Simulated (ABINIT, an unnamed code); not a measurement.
**A GW chain in ABINIT: ZnCl2 (P4_2/nmc)**

Aim: the G0W0 gap of ZnCl2 (P4_2/nmc) on LDA, step by step.

Method: LDA and many-body steps on it, plane waves, in ABINIT 10.8.3.

The database entry behind the starting cell has ideal inner coordinates that were not refined, so it need not match the best structure at ambient conditions.

### Step 1. Set-up

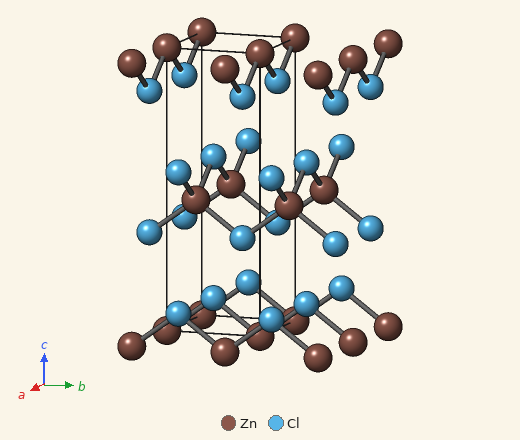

Start, viewed slightly off an axis; zinc brown, chlorine blue. 2×2×1 cells are drawn. Some periodic images of atoms are drawn too.

The cell and positions come from the Crystallography Open Database and are kept as given unless a step says otherwise.

### Step 2. Ground state

This step: ABINIT 10.8.3; DFT, LDA, plane waves, norm-conserving pseudopotentials.

The ground-state density comes first.

File run.abi:

```
acell 3*1.0 Angstrom
rprim 
  3.700000000000 0.000000000000 0.000000000000
  0.000000000000 3.700000000000 0.000000000000
  0.000000000000 0.000000000000 10.670000000000
ntypat 2
znucl 30 17
natom 6
typat 1 1 2 2 2 2
xred 
  0.000000000000 0.000000000000 0.000000000000
  0.500000000000 0.500000000000 0.500000000000
  0.000000000000 0.500000000000 0.125000000000
  0.000000000000 0.500000000000 0.625000000000
  0.500000000000 0.000000000000 0.375000000000
  0.500000000000 0.000000000000 0.875000000000
pp_dirpath "pseudos"
pseudos "Zn.upf, Cl.upf"
ecut 30
ngkpt 6 6 2
nshiftk 1
shiftk 0 0 0
kptopt 1
chksymbreak 0
nband 41
occopt 1
tolvrs 1e-10
nstep 60
prtwf 0
optforces 0
optstress 0
indata_prefix "in"
outdata_prefix "out"
tmpdata_prefix "tmp"
```

On the command line:

```
$ OMP_NUM_THREADS=1 mpirun -n 4 abinit run.abi > log
```

Numbers of over 12 decimals in the logs are rounded to 6 here.

Output:

```text
.Version 10.8.3 of ABINIT. v10.8.2 released Aug 2026.

 Symmetries : space group P4_2/n m c (#137); Bravais tP (primitive tetrag.)
================================================================================
 Values of the parameters that define the memory need of the present run
     intxc =       0    ionmov =       0      iscf =       7    lmnmax =       6
     lnmax =       6     mgfft =     100  mpssoang =       3    mqgrid =    4972
     natom =       6  nloc_mem =       1    nspden =       1   nspinor =       1
    nsppol =       1      nsym =      16    n1xccc =    2501    ntypat =       2
    occopt =       1   xclevel =       1
-    mband =          41        mffmem =           1         mkmem =           5
       mpw =        7768          nfft =      129600          nkpt =          20
================================================================================
  Rough estimation (10% accuracy) of disk space for files :
================================================================================

--------------------------------------------------------------------------------
------------- Echo of variables that govern the present computation ------------
--------------------------------------------------------------------------------
 -outvars: echo values of preprocessed input variables --------
            acell      1.8897261259E+00  1.8897261259E+00  1.8897261259E+00 Bohr

      chksymbreak           0
             ecut      3.00000000E+01 Hartree
-          fftalg         312

              ixc       -1012
              kpt      0.00000000E+00  0.00000000E+00  0.00000000E+00
                       1.66666667E-01  0.00000000E+00  0.00000000E+00
                       3.33333333E-01  0.00000000E+00  0.00000000E+00
                       5.00000000E-01  0.00000000E+00  0.00000000E+00
                       1.66666667E-01  1.66666667E-01  0.00000000E+00
                       3.33333333E-01  1.66666667E-01  0.00000000E+00
                       5.00000000E-01  1.66666667E-01  0.00000000E+00
                       3.33333333E-01  3.33333333E-01  0.00000000E+00
                       5.00000000E-01  3.33333333E-01  0.00000000E+00
   [... 9 further rows ...]
                       5.00000000E-01  3.33333333E-01  5.00000000E-01
                       5.00000000E-01  5.00000000E-01  5.00000000E-01
         kptrlatt        6    0    0      0    6    0      0    0    2
          kptrlen      4.03267555E+01
P           mkmem           5
            natom           6
            nband          41
            ngfft          36      36     100
             nkpt          20
            nstep          60
             nsym          16
           ntypat           2
              occ      2.000000  2.000000  2.000000  2.000000  2.000000  2.000000
                       2.000000  2.000000  2.000000  2.000000  2.000000  2.000000
                       2.000000  2.000000  2.000000  2.000000  2.000000  2.000000
                       2.000000  2.000000  2.000000  2.000000  2.000000  2.000000
                       2.000000  2.000000  2.000000  2.000000  2.000000  2.000000
                       2.000000  2.000000  2.000000  2.000000  0.000000  0.000000
                       0.000000  0.000000  0.000000  0.000000  0.000000
        optforces           0
        optstress           0
            prtwf           0
            rprim      3.7000000000E+00  0.0000000000E+00  0.0000000000E+00
[...]
spgroup         137

           tolvrs      1.00000000E-10

             xred      0.0000000000E+00  0.0000000000E+00  0.0000000000E+00
[...]
znucl       30.00000   17.00000

================================================================================

 chkinp: Checking input parameters for consistency.

================================================================================
== DATASET  1 ==================================================================
-   mpi_nproc: 4, omp_nthreads: 1 (-1 if OMP is not activated)

--- !DatasetInfo
iteration_state: {dtset: 1, }
dimensions: {natom: 6, nkpt: 20, mband: 41, nsppol: 1, nspinor: 1, nspden: 1, mpw: 7768, }
cutoff_energies: {ecut:  30.0, pawecutdg:  -1.0, }
electrons: {nelect:   6.80000000E+01, charge:   0.00000000E+00, occopt:   1.00000000E+00, tsmear:   1.00000000E-02, }

 Real(R)+Recip(G) space primitive vectors, cartesian coordinates (Bohr,Bohr^-1):
 R(1)=  6.9919867  0.0000000  0.0000000  G(1)=  0.1430209  0.0000000  0.0000000
 R(2)=  0.0000000  6.9919867  0.0000000  G(2)=  0.0000000  0.1430209  0.0000000
 R(3)=  0.0000000  0.0000000 20.1633778  G(3)=  0.0000000  0.0000000  0.0495949
 Unit cell volume ucvol=  9.8574474E+02 bohr^3
 Angles (23,13,12)=  9.00000000E+01  9.00000000E+01  9.00000000E+01 degrees

 getcut: wavevector=  0.0000  0.0000  0.0000  ngfft=  36  36 100
         ecut(hartree)=     30.000   => boxcut(ratio)=   2.01146

--- Pseudopotential description ------------------------------------------------
- Zn Generated using ONCVPSP code by D. R. Hamann
- 30.00000  20.00000  180309                  znucl, zion, pspdat
12 -1012 2 -1 1296                            pspcod,pspxc,lmax,lloc,mmax
     nproj     2     2     2
  pspatm : epsatm=   26.73031766
         --- l  ekb(1:nproj) -->
[...]
pspatm: atomic psp has been read  and splines computed

- Cl Generated using ONCVPSP code by D. R. Hamann
- 17.00000   7.00000  180309                  znucl, zion, pspdat
12 -1012 2 -1 1016                            pspcod,pspxc,lmax,lloc,mmax
     nproj     2     2     2
  pspatm : epsatm=    8.88507506
         --- l  ekb(1:nproj) -->
[...]
pspatm: atomic psp has been read  and splines computed

   6.05206362E+03                                ecore*ucvol(ha*bohr**3)
--------------------------------------------------------------------------------

_setup2: Arith. and geom. avg. npw (full set) are    7738.097    7738.072

================================================================================

--- !BeginCycle
iteration_state: {dtset: 1, }
solver: {iscf: 7, nstep: 60, nline: 4, wfoptalg: 0, }
tolerances: {tolvrs: 1.00E-10, }

     iter   Etot(hartree)      deltaE(h)  residm     vres2
 ETOT  1  -472.80434713061    -4.728E+02 2.824E-01 2.074E+04
 ETOT  2  -475.87297722578    -3.069E+00 1.402E-01 3.236E+04
 ETOT  3  -482.65569018713    -6.783E+00 5.513E-02 4.039E+03
 ETOT  4  -483.19853851514    -5.428E-01 1.116E-02 1.999E+03
 ETOT  5  -483.45539009357    -2.569E-01 9.638E-03 7.354E+02
 ETOT  6  -483.55636812663    -1.010E-01 7.257E-03 2.805E+02
 ETOT  7  -483.59662744408    -4.026E-02 1.749E-03 8.623E+01
 ETOT  8  -483.61526603106    -1.864E-02 1.376E-03 1.639E+00
 ETOT  9  -483.61518658489     7.945E-05 4.728E-04 1.723E+00
 ETOT 10  -483.61556440327    -3.778E-04 8.921E-04 2.057E-04
 ETOT 11  -483.61556477052    -3.673E-07 5.818E-04 2.730E-05
 ETOT 12  -483.61556477860    -8.073E-09 5.699E-04 1.325E-06
 ETOT 13  -483.61556477869    -9.823E-11 5.509E-04 8.608E-08
 ETOT 14  -483.61556477874    -4.991E-11 1.169E-03 3.350E-09
 ETOT 15  -483.61556477874     7.049E-12 2.806E-04 4.916E-10
 ETOT 16  -483.61556477872     2.075E-11 9.958E-04 5.036E-12

 At SCF step   16       vres2   =  5.04E-12 < tolvrs=  1.00E-10 =>converged.

--- !ResultsGS
iteration_state: {dtset: 1, }
comment   : Summary of ground state results
lattice_vectors:
- [  6.9919867,   0.0000000,   0.0000000, ]
- [  0.0000000,   6.9919867,   0.0000000, ]
- [  0.0000000,   0.0000000,  20.1633778, ]
lattice_lengths: [   6.99199,    6.99199,   20.16338, ]
lattice_angles: [ 90.000,  90.000,  90.000, ] # degrees, (23, 13, 12)
lattice_volume:   9.8574474E+02
convergence: {deltae:  2.075E-11, res2:  5.036E-12, residm:  9.958E-04, diffor:  0.000E+00, }
etotal    :  -4.83615565E+02
entropy   :   0.00000000E+00
fermie    :  -1.48995630E-03
cartesian_stress_tensor: null
pressure_GPa: null
xred      :
- [  0.0000E+00,   0.0000E+00,   0.0000E+00, Zn]
- [  5.0000E-01,   5.0000E-01,   5.0000E-01, Zn]
- [  0.0000E+00,   5.0000E-01,   1.2500E-01, Cl]
- [  0.0000E+00,   5.0000E-01,   6.2500E-01, Cl]
- [  5.0000E-01,   0.0000E+00,   3.7500E-01, Cl]
- [  5.0000E-01,   0.0000E+00,   8.7500E-01, Cl]
cartesian_forces: null
force_length_stats: {min: null, max: null, mean: null, }

 Integrated electronic density in atomic spheres:
 ------------------------------------------------
 Atom  Sphere_radius  Integrated_density
[...]
================================================================================

 ----iterations are completed or convergence reached----

 Mean square residual over all n,k,spin=   14.228E-07; max=  99.580E-05
 reduced coordinates (array xred) for    6 atoms
[...]
0.500000000000      0.500000000000      0.500000000000
       0.000000000000      0.500000000000      0.125000000000
       0.000000000000      0.500000000000      0.625000000000
       0.500000000000      0.000000000000      0.375000000000
       0.500000000000      0.000000000000      0.875000000000
 rms dE/dt=  0.0000E+00; max dE/dt=  0.0000E+00; dE/dt below (all hartree)
    1       0.000000000000      0.000000000000      0.000000000000
    2       0.000000000000      0.000000000000      0.000000000000
    3       0.000000000000      0.000000000000      0.000000000000
    4       0.000000000000      0.000000000000      0.000000000000
    5       0.000000000000      0.000000000000      0.000000000000
    6       0.000000000000      0.000000000000      0.000000000000

 cartesian coordinates (angstrom) at end:
    1      0.000000     0.000000     0.000000
    2      1.850000     1.850000     5.335000
    3      0.000000     1.850000     1.333750
    4      0.000000     1.850000     6.668750
    5      1.850000     0.000000     4.001250
    6      1.850000     0.000000     9.336250
 length scales=  1.889726125908  1.889726125908  1.889726125908 bohr
              =  1.000000000000  1.000000000000  1.000000000000 angstroms
 prteigrs : about to open file out_EIG
 Fermi (or HOMO) energy (hartree) =  -0.00149   Average Vxc (hartree)=  -0.33802
 Eigenvalues (hartree) for nkpt=  20  k points:
 kpt#   1, nband= 41, wtk=  0.01389, kpt=  0.0000  0.0000  0.0000 (reduced coord)
  -4.54175   -4.54175   -2.86847   -2.86846   -2.86770   -2.86770   -2.86761   -2.86761
  -0.51680   -0.50914   -0.49835   -0.48963   -0.20503   -0.20503   -0.20436   -0.20436
  -0.19914   -0.19689   -0.19439   -0.19436   -0.18414   -0.18379   -0.11921   -0.10015
  -0.05890   -0.05890   -0.05033   -0.05033   -0.04368   -0.01317   -0.01317   -0.00630
  -0.00149   -0.00149    0.12754    0.17564    0.19997    0.21622    0.30582    0.30831
   0.35006
 prteigrs : prtvol=0 or 1, do not print more k-points.

--- !EnergyTerms
iteration_state     : {dtset: 1, }
comment             : Components of total free energy in Hartree
kinetic             :  2.06595891139222E+02
hartree             :  2.27136479395114E+02
xc                  : -6.20684797691211E+01
Ewald energy        : -2.04516905255026E+02
psp_core            :  6.13958498032733E+00
local_psp           : -5.69716902234068E+02
non_local_psp       : -8.71852330351651E+01
total_energy        : -4.83615564778717E+02
total_energy_eV     : -1.31598499277619E+04
band_energy         : -6.19427188117354E+01

== END DATASET(S) ==============================================================
================================================================================

 -outvars: echo values of variables after computation  --------
           etotal     -4.8361556478E+02
            nband          41
             nkpt          20
          spgroup         137
 [... the other variables as echoed above ...]

 Calculation completed.
```

The job ended after 3.7 min (4 MPI ranks of Intel Xeon Platinum 8259CL at 2.50GHz (Skylake/Cascade Lake), shared host; peak memory 0.48 GiB).

Numbers from this step:

* total energy: -13159.8499 eV
* gap: 3.511 eV
* k of the valence top: 0, 0, 0
* k of the conduction bottom: 0, 0, 0
* least direct gap: 3.511 eV

The gap is direct, at Γ.

(Part 1 of 3 ends here.)

[Paths, hosts, dates, memory and timing lines, banners, echoed tables and standing remarks are left out of the program output.]

[Logs are printed without paths, hosts, clocks, repeated set-up lines and the standing remarks that a program may print on its own settings, such as how far it seeks lower states.]

[Runs of the session that timed out or met a known fault of the program may be left out.]

[Hosts, paths, dates, database ids (printed as entryN), source tags and the programs' standing remarks are cut or masked in the printed files.]

[G0W0 gaps are taken among the corrected bands and points alone; a level outside them can change the order at an edge.]

[Where the unnamed code stands beside ABINIT at settings called matched, ABINIT's density can come from a denser mesh and the files from another edition; pairs whose starting gaps differed by over 0.03 eV were left out, so agreement reads better than it is.]
